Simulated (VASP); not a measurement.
# Band structures of AgCl and AgBr

AgCl and AgBr in one structure type (Fm3̄m), both computed with LDA and spin–orbit coupling in VASP. They differ in one element alone, Cl and Br, which stand in one column of the periodic table. Each panel has its zero at its own valence-band top.

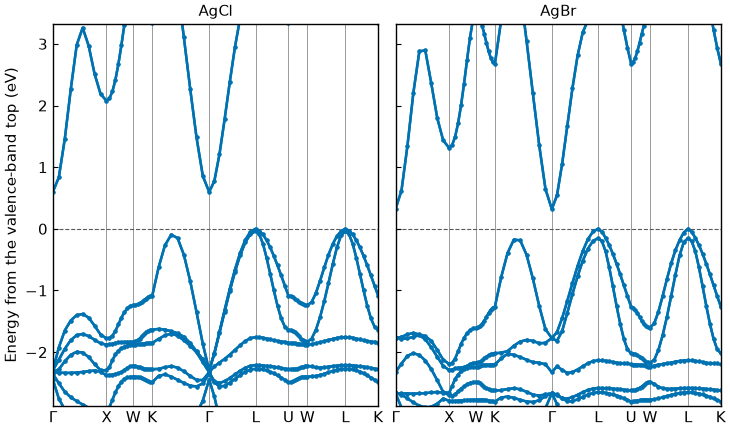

| compound | a (Å) | gap on the path (eV) | kind | valence top | conduction bottom |
| --- | --- | --- | --- | --- | --- |
| AgCl | 5.55 | 0.60 | indirect | L | Γ |
| AgBr | 5.77 | 0.32 | indirect | L | Γ |

From AgCl to AgBr the gap falls, from 0.60 to 0.32 eV. Both gaps are indirect on this path. Spin–orbit coupling is included.

Wall times of the underlying runs (VASP, SCF and bands, LDA, spin-orbit, 2 atoms, k-mesh 6×6×6, cutoff 350 eV), on shared hosts:

| formula | hardware | wall time |
| --- | --- | --- |
| AgCl | 4 MPI ranks of Intel Xeon Platinum 8375C at 2.90GHz (Ice Lake) | 22 s |
| AgBr | 4 MPI ranks of Intel Xeon 6975P-C (Granite Rapids) | 34 s |
